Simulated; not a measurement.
## Charge state +1 of V_B in BP (F-43m)

Aim: the structure, spin and electronic states of V_B in BP (F-43m) with charge +1. The model is a cell of 36 host atoms with 1 B taken out.

Program: an electronic-structure code. Level of theory: plane-wave PAW DFT, r2SCAN; relaxation and single points of a defect supercell at fixed charge in a uniform background. Results are calculated unless marked as measured.

## Step 1: The starting structure

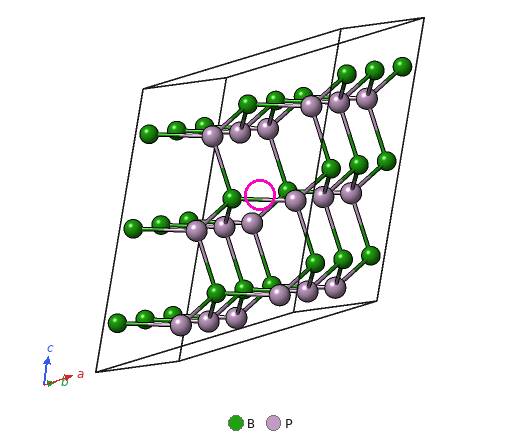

The cell as given, slightly off an axis (boron green, phosphorus pink). A ring marks the centre wherever it is empty. Some periodic images of atoms are drawn too.

The cell holds 35 atoms: 17 B and 18 P. Its edges and angles: a = 6.415 Å, b = 9.623 Å, c = 9.623 Å, α = 60.0°, β = 60.0°, γ = 60.0°. It derives from BP (space group F-43m). Nearest the centre at fractional (0.500, 0.333, 0.667): P4 at 1.96 Å, P22 at 1.96 Å, P6 at 1.96 Å, P10 at 1.96 Å, B9 at 3.21 Å, B11 at 3.21 Å, B32 at 3.21 Å, B5 at 3.21 Å. The cell carries charge +1.

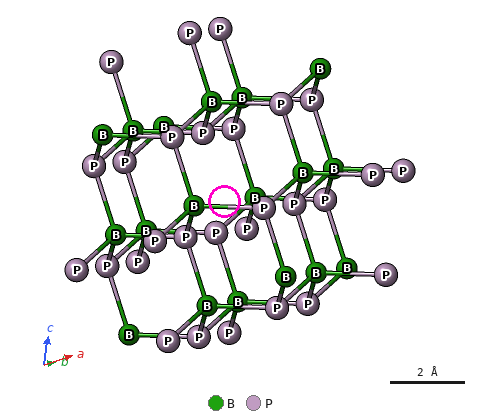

The atoms within 5 Å of the centre. A ring marks the centre wherever it is empty.

Structure file:

```xyz
35
Lattice="0.0000 4.5364 4.5364 6.8046 0.0000 6.8046 6.8046 6.8046 0.0000" Properties=species:S:1:pos:R:3 pbc="T T T"
B     0.0000    0.0000    0.0000
P     3.4023    3.4023    3.4023
B     2.2682    2.2682    0.0000
P     5.6705    5.6705    3.4023
B     4.5364    4.5364    0.0000
P     7.9386    7.9386    3.4023
B     2.2682    0.0000    2.2682
P     5.6705    3.4023    5.6705
B     4.5364    2.2682    2.2682
P     7.9386    5.6705    5.6705
B     6.8046    4.5364    2.2682
P    10.2068    7.9386    5.6705
B     4.5364    0.0000    4.5364
P     7.9386    3.4023    7.9386
B     6.8046    2.2682    4.5364
P    10.2068    5.6705    7.9386
B     9.0727    4.5364    4.5364
P    12.4750    7.9386    7.9386
B     0.0000    2.2682    2.2682
P     3.4023    5.6705    5.6705
B     2.2682    4.5364    2.2682
P     5.6705    7.9386    5.6705
B     4.5364    6.8046    2.2682
P     7.9386   10.2068    5.6705
B     2.2682    2.2682    4.5364
P     5.6705    5.6705    7.9386
B     4.5364    4.5364    4.5364
P     7.9386    7.9386    7.9386
P    10.2068   10.2068    7.9386
B     4.5364    2.2682    6.8046
P     7.9386    5.6705   10.2068
B     6.8046    4.5364    6.8046
P    10.2068    7.9386   10.2068
B     9.0727    6.8046    6.8046
P    12.4750   10.2068   10.2068
```

Screening for the image-charge correction: ε∞ = 9.31, ε0 = 9.42, computed on the host (DFPT, PBEsol, on the r2SCAN cell), and a cell off the functional's own equilibrium shifts the ionic part.

The cell's shortest repeat is 6.4 Å.

## Step 2: Geometry, r2SCAN

Each atom starts 0.05 Å or so off its site in a random direction: a symmetric start keeps its symmetry, and would miss off-centre moves and Jahn–Teller distortions. Forces are taken at one point at (¼, ¼, ¼). The cell holds 1 electron fewer than the neutral one, with a uniform background that keeps it neutral on the whole.

The input, qp1.relax/input.yaml:

```yaml
crystal:
  lattice:
    - [0.0, 2.26818541, 2.26818541]
    - [2.26818541, 0.0, 2.26818541]
    - [2.26818541, 2.26818541, 0.0]
  atoms:
    - { symbol: B, position: [0.0, 0.0, 0.0] }
    - { symbol: P, position: [0.75, 0.75, 0.75] }
  supercell: [2, 3, 3]
  defects: [{ vacancy: 28 }]
total_charge: 1
basis:
  ecutwfc: 500
  xc_grid: 2
hamiltonian:
  xc: r2scan
  pseudopotentials: { kind: paw, paw: { folder: soft_1 } }
kpoints:
  mp_grid: { grid: [1, 1, 1], shift: [0.25, 0.25, 0.25] }
scf:
  occupations: { method: fixed }
  max_iter: 60
output:
  forces: true
  charged_corrections: { epsilon: 9.31, static_epsilon: 9.42 }
relax:
  f_tol: 0.02
  max_steps: 80
  random_displacement: { amplitude: 0.05, seed: 4729 }
checkpoint:
  write: "../qp1.relax.run"
  compress: false
  write_wavefunctions: true
  write_every: 100000
```

Command:

```bash
$ dft run input.yaml --threads 8 --pin off --max-ram 15073MiB --backend cpu --events-out ev --progress --plain --runs-dir out
```

Numbers of over 12 decimals in the logs are rounded to 6 here.

The log of the run:

```text
[... repeated set-up lines and file paths are left out, and long positions are rounded to six places ...]
Engine: dft, x86_64-unknown-linux-gnu
Pseudopotentials: kind: paw
Pseudopotential: B, paw, valence charge 3, recommended cutoff 500 eV (meta_gga), soft_1/B.paw
Pseudopotential: P, paw, valence charge 5, recommended cutoff 500 eV (meta_gga), soft_1/P.paw
Functional definition: r2SCAN
  parameter k0 = 0.174
  parameter k1 = 0.065
  parameter a1 = 4.9479
  exchange = r2scan_x(k0 = k0, k1 = k1, a1 = a1)
  correlation = r2scan_c
Crystal: 35 atoms, lattice volume = 420.086 Å³
Basis set: ecut = 500 eV, 10687 PW (Γ), exchange–correlation on 96×144×144 points (8 copies of the dense FFT grid, shifted against one another)
Bands: 105, of which v1, the nominal top of the filled ones, is band 70 counted from 1 (69 counted from 0)
Symmetry: 1 space group operations
k-points: 1
Non-local potential: B, projectors of the file, l = 0: 2, l = 1: 2, l = 2: 1
Non-local potential: P, projectors of the file, l = 0: 2, l = 1: 2, l = 2: 1
PAW form: soft (Blöchl's): semilocal exchange-correlation on the pseudo side does not see the compensation charge
PAW frozen core: B, regenerated for the run's functional (the file was generated under x = pbe(κ = 0.804, μ = 0.219515), c = pbe(β = 0.066725))
PAW frozen core: P, regenerated for the run's functional (the file was generated under x = pbe(κ = 0.804, μ = 0.219515), c = pbe(β = 0.066725))
PAW one-centre angular grid: B, 302 points (default); XC on 223 of its mesh's 2233 points in the sphere
PAW one-centre angular grid: P, 302 points (default); XC on 160 Gauss nodes
Initial density: superposition of atomic densities (chi_scale 0.1, normalization cell, long waves kept (reshape's long-wave potential 0.02 eV rms))
Initial wavefunctions: pseudopotential atomic-orbital guess
Functional: x = r2scan, c = r2scan; τ floored in thin density (d = 2e-4 eV/Å³)
SCF iter   1: F=—  HF=-16354.823467 eV  |F-HF|=—  |Δ(HF+E_count)|=         —  Δρ=8.55e-2  dr2=3.68e1  dr2_τ=3.66e0  ethr=3.10e-3  ⟨swp⟩=5.0  Hψ=395  notcnv=0  defer=33
preconditioner: auto → Resta (q_TF=auto, 2.272 Å⁻¹)  ε∞=4.5  [insulator: Δε(μ)=0.378 eV  Ē_g=11.390 eV  n_scr=82 (ndim 8)  ℏωp=21.4 eV  f_vac=0.000  ε∞_Penn≈4.5]
SCF iter   2: F=—  HF=-16347.710543 eV  |F-HF|=—  |Δ(HF+E_count)|=    7.11e0  Δρ=4.10e-2  dr2=6.91e0  dr2_τ=1.74e-1  ethr=3.10e-3  ⟨swp⟩=3.0  Hψ=186  notcnv=0  defer=33
SCF iter   3: F=—  HF=-16347.207267 eV  |F-HF|=—  |Δ(HF+E_count)|=   5.03e-1  Δρ=1.85e-2  dr2=2.59e0  dr2_τ=4.30e-2  ethr=3.10e-3  ⟨swp⟩=2.0  Hψ=125  notcnv=0  defer=33
SCF iter   4: F=—  HF=-16347.253283 eV  |F-HF|=—  |Δ(HF+E_count)|=   4.60e-2  Δρ=1.13e-2  dr2=1.09e0  dr2_τ=2.23e-2  ethr=1.85e-3  ⟨swp⟩=3.0  Hψ=97  notcnv=0  defer=33
SCF iter   5: F=—  HF=-16347.186237 eV  |F-HF|=—  |Δ(HF+E_count)|=   6.70e-2  Δρ=8.10e-3  dr2=5.57e-1  dr2_τ=2.52e-3  ethr=7.79e-4  ⟨swp⟩=2.0  Hψ=115  notcnv=0  defer=33
SCF iter   6: F=—  HF=-16347.126092 eV  |F-HF|=—  |Δ(HF+E_count)|=   6.01e-2  Δρ=5.52e-3  dr2=2.57e-1  dr2_τ=1.41e-3  ethr=3.98e-4  ⟨swp⟩=2.0  Hψ=79  notcnv=0  defer=33
SCF iter   7: F=—  HF=-16347.092063 eV  |F-HF|=—  |Δ(HF+E_count)|=   3.40e-2  Δρ=1.89e-3  dr2=3.55e-2  dr2_τ=3.20e-4  ethr=1.83e-4  ⟨swp⟩=3.0  Hψ=93  notcnv=0  defer=33
SCF iter   8: F=—  HF=-16347.092401 eV  |F-HF|=—  |Δ(HF+E_count)|=   3.39e-4  Δρ=3.20e-3  dr2=9.72e-2  dr2_τ=7.57e-4  ethr=2.54e-5  ⟨swp⟩=4.0  Hψ=183  notcnv=0  defer=33  recentre
SCF iter   9: F=—  HF=-16347.089975 eV  |F-HF|=—  |Δ(HF+E_count)|=   2.43e-3  Δρ=1.45e-3  dr2=2.00e-2  dr2_τ=1.01e-4  ethr=2.54e-5  ⟨swp⟩=3.0  Hψ=82  notcnv=0  defer=33
SCF iter  10: F=—  HF=-16347.089137 eV  |F-HF|=—  |Δ(HF+E_count)|=   8.38e-4  Δρ=3.07e-4  dr2=8.68e-4  dr2_τ=2.65e-6  ethr=1.43e-5  ⟨swp⟩=1.0  Hψ=78  notcnv=0  defer=33
SCF iter  11: F=—  HF=-16347.089051 eV  |F-HF|=—  |Δ(HF+E_count)|=   8.58e-5  Δρ=2.03e-4  dr2=4.06e-4  dr2_τ=3.25e-6  ethr=6.20e-7  ⟨swp⟩=2.0  Hψ=134  notcnv=0  defer=33
SCF iter  12: F=—  HF=-16347.089045 eV  |F-HF|=—  |Δ(HF+E_count)|=   6.63e-6  Δρ=1.50e-4  dr2=1.94e-4  dr2_τ=1.60e-6  ethr=2.90e-7  ⟨swp⟩=2.0  Hψ=79  notcnv=0  defer=33
SCF iter  13: F=-16347.089036 eV  HF=-16347.089038 eV  |F-HF|=2.82e-6  |Δ(HF+E_count)|=   6.32e-6  Δρ=2.39e-5  dr2=4.69e-6  dr2_τ=2.50e-7  ethr=7.14e-9  ⟨swp⟩=4.0  Hψ=335  notcnv=0
SCF 1 converged in 13 iterations: F = -16347.089036 eV  dr2 = 4.69e-6
  greatest PAW one-centre occupation: 0.779 electrons in one spin orbital (limit 2), on the P atom at site 21 (counted from 0), in its partial waves of l = 0
relax step   1: F+E_penalty+E_count = -16347.08903552 eV  Δ(F+E_penalty+E_count) = +0.000e0 eV  max|allowed force component| = 1.759e0 eV/Å  Δτ_max = 0.0000 Å  (13 SCF iters, dr2 threshold 1.00e-5 eV, accepted)
[... the SCF cycles and remarks between the steps are left out from here to the last step ...]
relax step   2: F+E_penalty+E_count = -16348.05904103 eV  Δ(F+E_penalty+E_count) = -9.700e-1 eV  max|allowed force component| = 1.213e0 eV/Å  Δτ_max = 0.1037 Å  (6 SCF iters, dr2 threshold 1.00e-4 eV, accepted)
relax step   3: F+E_penalty+E_count = -16348.32506723 eV  Δ(F+E_penalty+E_count) = -2.660e-1 eV  max|allowed force component| = 4.792e-1 eV/Å  Δτ_max = 0.1095 Å  (5 SCF iters, dr2 threshold 9.19e-5 eV, accepted)
relax step   4: F+E_penalty+E_count = -16348.28171601 eV  Δ(F+E_penalty+E_count) = +4.335e-2 eV  max|allowed force component| = 7.214e-1 eV/Å  Δτ_max = 0.1119 Å  (6 SCF iters, dr2 threshold 3.58e-5 eV, rejected (line search))
relax step   5: F+E_penalty+E_count = -16348.37435322 eV  Δ(F+E_penalty+E_count) = -4.929e-2 eV  max|allowed force component| = 1.734e-1 eV/Å  Δτ_max = 0.0549 Å  (8 SCF iters, accepted)
relax step   6: F+E_penalty+E_count = -16348.39861451 eV  Δ(F+E_penalty+E_count) = -2.426e-2 eV  max|allowed force component| = 2.251e-1 eV/Å  Δτ_max = 0.0498 Å  (6 SCF iters, dr2 threshold 3.93e-6 eV, accepted)
relax step   7: F+E_penalty+E_count = -16348.41771958 eV  Δ(F+E_penalty+E_count) = -1.911e-2 eV  max|allowed force component| = 1.055e0 eV/Å  Δτ_max = 0.1463 Å  (6 SCF iters, dr2 threshold 6.63e-6 eV, accepted)
relax step   8: F+E_penalty+E_count = -16348.46771625 eV  Δ(F+E_penalty+E_count) = -5.000e-2 eV  max|allowed force component| = 5.606e-1 eV/Å  Δτ_max = 0.0448 Å  (4 SCF iters, dr2 threshold 1.00e-4 eV, accepted)
relax step   9: F+E_penalty+E_count = -16348.53352496 eV  Δ(F+E_penalty+E_count) = -6.581e-2 eV  max|allowed force component| = 2.130e-1 eV/Å  Δτ_max = 0.1333 Å  (5 SCF iters, dr2 threshold 8.88e-5 eV, accepted)
[...]
SCF iter   4: F=—  HF=-16348.559535 eV  |F-HF|=—  |Δ(HF+E_count)|=   7.07e-7  Δρ=5.93e-6  dr2=1.39e-7  dr2_τ=4.71e-9  ethr=1.94e-9  ⟨swp⟩=3.0  Hψ=170  notcnv=0  defer=33
SCF iter   5: F=-16348.559535 eV  HF=-16348.559535 eV  |F-HF|=1.74e-9  |Δ(HF+E_count)|=   5.62e-8  Δρ=1.45e-6  dr2=1.34e-8  dr2_τ=6.32e-10  ethr=7.14e-11  ⟨swp⟩=5.0  Hψ=322  notcnv=0
SCF 13 converged in 5 iterations: F = -16348.559535 eV  dr2 = 1.34e-8
relax step  13: F+E_penalty+E_count = -16348.55953544 eV  Δ(F+E_penalty+E_count) = -6.066e-4 eV  max|allowed force component| = 9.893e-3 eV/Å  Δτ_max = 0.0064 Å  (5 SCF iters, accepted)
NSCF: frozen V_eff on 1 k-points
the band table was solved once a step of the walk had ended and its energy, with any forces and stress, was formed, with the checks that follow a solve (687 applications of the Hamiltonian). They found nothing against the state; [...]
iter 1 solved again at ethr=9.62e-12 eV; its pass at ethr=3.10e-3 eV (dr2=1.35e-8 eV) is discarded
SCF iter   1: F=—  HF=-16348.559535 eV  |F-HF|=—  |Δ(HF+E_count)|=         —  Δρ=1.45e-6  dr2=1.35e-8  dr2_τ=6.33e-10  ethr=9.62e-12  ⟨swp⟩=1.0  Hψ=293  notcnv=0
SCF iter   2: F=-16348.559535 eV  HF=-16348.559535 eV  |F-HF|=1.62e-9  |Δ(HF+E_count)|=   1.68e-9  Δρ=8.48e-7  dr2=3.17e-9  dr2_τ=5.80e-11  ethr=9.62e-12  ⟨swp⟩=4.0  Hψ=229  notcnv=0
SCF 14 converged in 2 iterations: F = -16348.559535 eV  dr2 = 3.17e-9
NSCF: frozen V_eff on 1 k-points
the band table was solved once a step of the walk had ended and its energy, with any forces and stress, was formed, with the checks that follow a solve (441 applications of the Hamiltonian). They found nothing against the state; [...]
SCF converged after 2 iterations
Free energy (F): -16348.559535 eV
Harris-Foulkes:  -16348.559535 eV  (|F-HF|=1.62e-9)
Internal energy: -16348.559535 eV  (E = F + TS)
E sigma→0 (E₀):  -16348.559535 eV
Fermi energy:    8.657524 eV
--- Per-component energies (eV) ---
  E_band       = 292.589191
  E_kinetic    = 2102.762156
  E_local      = -1248.028574  (includes V_loc(G=0)·N_el)
  E_nonlocal   = 689.560977
  E_hartree    = 372.053012
  E_xc         = -1781.218383
  E_vxc        = -1901.172227  (∫ρ·V_xc dr)
  E_paw        = -11541.112725  (= ΣΔE_a)
  E_vpaw       = -181.079277  (= ΣTr[D̂ρ^β])
  E_aug_tail   = 0.000004  (compensation charges beyond the density's cutoff)
  E_vtau       = 86.440048  (kinetic-family band-sum trace: ∫τ·v_τ [+ j·A + Jᵃ·Aᵃ] dr)
  E_ewald      = -4940.627324
  E_core_change = -1.948678  (= ΣΔE_core)
  E_smearing   = -0.000000  (= −TS)
  E_closure    = -0.000000  (closes the sum)
  E_deformation_potential = 15.923105  (in the stress; not in F)
  Σ components = -16348.559535   (vs F -16348.559535, Δ=0.00e0)
--- Forces (eV/Å), atoms counted from 1 ---
  atom   1  B      0.00097612    -0.00038128    -0.00076858
  atom   2  P      0.00054814    -0.00478592     0.00015048
  atom   3  B      0.00190368     0.00089182    -0.00067803
  atom   4  P      0.00495599    -0.00462217    -0.00378541
  atom   5  B     -0.00086559    -0.00098420    -0.00162189
  atom   6  P     -0.00141197    -0.00023083    -0.00475064
  atom   7  B     -0.00138066     0.00188570     0.00687362
  atom   8  P     -0.00446391    -0.00353457    -0.00161229
  atom   9  B     -0.00292784    -0.00143538     0.00160739
  atom  10  P     -0.00624505    -0.00544160     0.00074119
  atom  11  B      0.00396917     0.00735391     0.00760750
  atom  12  P      0.00390445    -0.00094871     0.00030736
  atom  13  B      0.00075140    -0.00135928    -0.00316235
  atom  14  P     -0.00394153    -0.00574919    -0.00384540
  atom  15  B      0.00189622     0.00193799    -0.00335326
  atom  16  P     -0.00044689     0.00535116    -0.00206850
  atom  17  B     -0.00078945     0.00827641     0.00482916
  atom  18  P     -0.00024136    -0.00397316    -0.00425692
  atom  19  B      0.00740656    -0.00476519     0.00423825
  atom  20  P     -0.00527261    -0.00089897    -0.00081847
  atom  21  B      0.00102297    -0.00106661    -0.00026363
  atom  22  P      0.00422875     0.00422474     0.00989761
  atom  23  B      0.00602241     0.00015093     0.00242269
  atom  24  P     -0.00218992    -0.00084500     0.00312398
  atom  25  B     -0.00032374    -0.00488197    -0.00106945
  atom  26  P     -0.00905058     0.00573431     0.00076897
  atom  27  B      0.00583072     0.00191792    -0.00373546
  atom  28  P     -0.00125992     0.00023177    -0.00092532
  atom  29  P      0.00091573    -0.00198517    -0.00118905
  atom  30  B     -0.00075348     0.00204506    -0.00076547
  atom  31  P     -0.00052164     0.00464921     0.00356953
  atom  32  B      0.00794490     0.00501110    -0.00150323
  atom  33  P     -0.00539893    -0.00442953    -0.00485607
  atom  34  B      0.00012353    -0.00118467    -0.00605817
  atom  35  P     -0.00632199     0.00408383     0.00521560
  max |Σ_I F_I| component: 1.41e-3 eV/Å
--- Charged-cell corrections in eV (Makov–Payne, q = +1.000 e, ε = 9.420) ---
  F (periodic)     = -16348.559535  (uncorrected; the corrections below are reported, never added to it)
  E_corr1          = +0.286189  (monopole, q²α_M/2εL)
  F Makov-Payne    = -16348.273347  (F + E_corr1; no measured alignment; for a localised charge, not one spread in a band: unchecked)
  no potential alignment in this run, which stands beside a crystal: run the host's input off dft write-host-input, and read the two finished runs by dft place-levels (neither reads a slab, a wire or a sheet, whose cell leaves a vacuum)
--- Band table (eV) ---
  k-point 0: bands = ["-7.1910", "-5.8483", "-5.2998", "-5.2422", [... 97 left out ...] "14.7421", "14.8264", "14.9612", "14.9802"]
--- Relaxed structure (13 steps of the walk, 11 accepted, 0 SCFs on fresh bases) ---
  F+E_penalty+E_count = -16348.55953544 eV   max|allowed force component| = 9.893e-3 eV/Å
  atoms:
    - { symbol: B, position: [-0.001908, 0.003585, 0.001868] }
    - { symbol: P, position: [0.379495, 0.250017, 0.239127] }
    - { symbol: B, position: [-0.002324, 0.002154, 0.335145] }
    - { symbol: P, position: [0.337623, 0.234388, 0.567406] }
    - { symbol: B, position: [0.006518, -0.002899, 0.669837] }
    - { symbol: P, position: [0.369087, 0.256849, 0.915156] }
    - { symbol: B, position: [-0.001637, 0.337829, 0.004523] }
    - { symbol: P, position: [0.373240, 0.582816, 0.249942] }
    - { symbol: B, position: [0.006466, 0.336822, 0.330170] }
    - { symbol: P, position: [0.369022, 0.582156, 0.589913] }
    - { symbol: B, position: [-0.011035, 0.348949, 0.681985] }
    - { symbol: P, position: [0.373202, 0.584522, 0.917554] }
    - { symbol: B, position: [-0.003116, 0.670055, 0.003069] }
    - { symbol: P, position: [0.372171, 0.917444, 0.250469] }
    - { symbol: B, position: [-0.001944, 0.668903, 0.336576] }
    - { symbol: P, position: [0.379492, 0.906105, 0.583011] }
    - { symbol: B, position: [-0.001690, 0.671487, 0.670871] }
    - { symbol: P, position: [0.373310, 0.916911, 0.915794] }
    - { symbol: B, position: [0.501820, 0.004625, -0.009018] }
    - { symbol: P, position: [0.872971, 0.250193, 0.256252] }
    - { symbol: B, position: [0.499486, -0.000496, 0.332511] }
    - { symbol: P, position: [0.965503, 0.237568, 0.570647] }
    - { symbol: B, position: [0.497047, -0.007015, 0.668166] }
    - { symbol: P, position: [0.875411, 0.251916, 0.922977] }
    - { symbol: B, position: [0.498647, 0.336411, -0.005924] }
    - { symbol: P, position: [0.875320, 0.584621, 0.251948] }
    - { symbol: B, position: [0.497033, 0.335191, 0.326000] }
    - { symbol: P, position: [0.875425, 0.589941, 0.584926] }
    - { symbol: P, position: [0.870957, 0.587168, 0.920209] }
    - { symbol: B, position: [0.495660, 0.669131, 0.002141] }
    - { symbol: P, position: [0.875704, 0.917259, 0.250236] }
    - { symbol: B, position: [0.501753, 0.657951, 0.337693] }
    - { symbol: P, position: [0.873013, 0.923225, 0.583190] }
    - { symbol: B, position: [0.498659, 0.661052, 0.669436] }
    - { symbol: P, position: [0.875365, 0.918916, 0.917608] }
```

It took 17 s on 8 threads of Intel Xeon 6975P-C (Granite Rapids), shared host; peak memory 0.88 GiB; 1.7 min of CPU time.

(Part 1 of 2 ends here.)

[Logs are printed without paths, hosts, clocks, repeated set-up lines and the standing remarks that a program may print on its own settings, such as how far it seeks lower states.]

[Hosts, paths, dates, database ids (printed as entryN), source tags and the programs' standing remarks are cut or masked in the printed files.]

[A defect's name tells the site on which it was built; relaxed atoms can leave that site.]

[For some hosts the program warned that the k-mesh of the response run may be too coarse for force constants and the static dielectric constant; such warnings are not shown here.]
